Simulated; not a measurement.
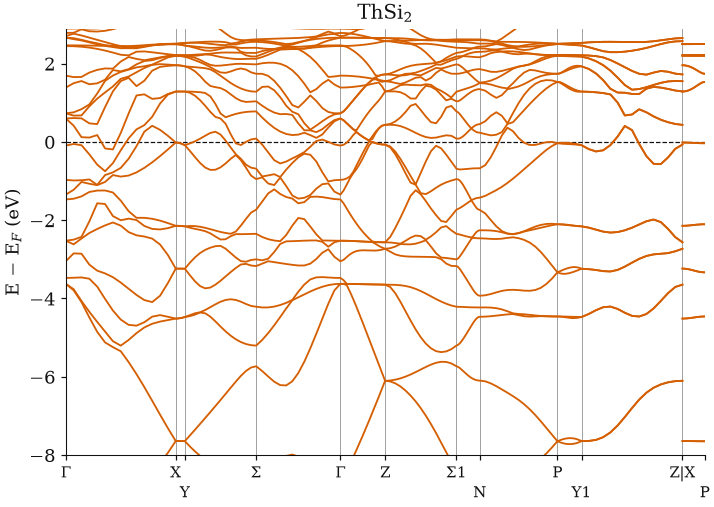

Band structure. Energies are counted from the Fermi level.

> Which Bravais lattice do the labels of the path belong to?

A body-centred tetragonal lattice: the path Γ–X–Y–Σ–Γ–Z–Σ1–N–P–Y1–Z|X–P runs through the special points of its Brillouin zone.

Calculation on ThSi2, space group I4_1/amd (No. 141), 6 atoms in the primitive cell; a = 4.126 Å, c = 14.346 Å (tetragonal axes).

PBE, built-in PAW, no spin polarisation, no spin-orbit coupling, 7×7×7 k mesh, 420 eV cutoff, Fermi-Dirac smearing of 0.05 eV.

> Is there a gap at the Fermi level?

A metal: bands cross the Fermi level along this path.

Spin-orbit coupling is left out, which matters for Th. The k mesh is thin for a metal, so its Fermi level is uncertain. Bands are joined in order of energy, so crossings between the computed points show as kinks or gaps. In reduced coordinates of the cell that was run, X is (0, 0, 0.5), Y is (−0.041, 0.041, 0.5), Σ is (−0.271, 0.271, 0.271), Z is (0.5, 0.5, −0.5), Σ1 is (0.271, 0.729, −0.271), N is (0, 0.5, 0), P is (0.25, 0.25, 0.25) and Y1 is (0.5, 0.5, −0.041).

Run time: the PBE band structure behind this (6 atoms in its input) took 28 s of wall time on 2 threads of Arm Neoverse V1, with a peak memory of 0.63 GiB. The command was `dft run input.yaml --threads 2 --pin off --max-ram 5632MiB --backend cpu --events-out ev --progress --plain --runs-dir out`. The host was shared with other jobs. The program was a development build.
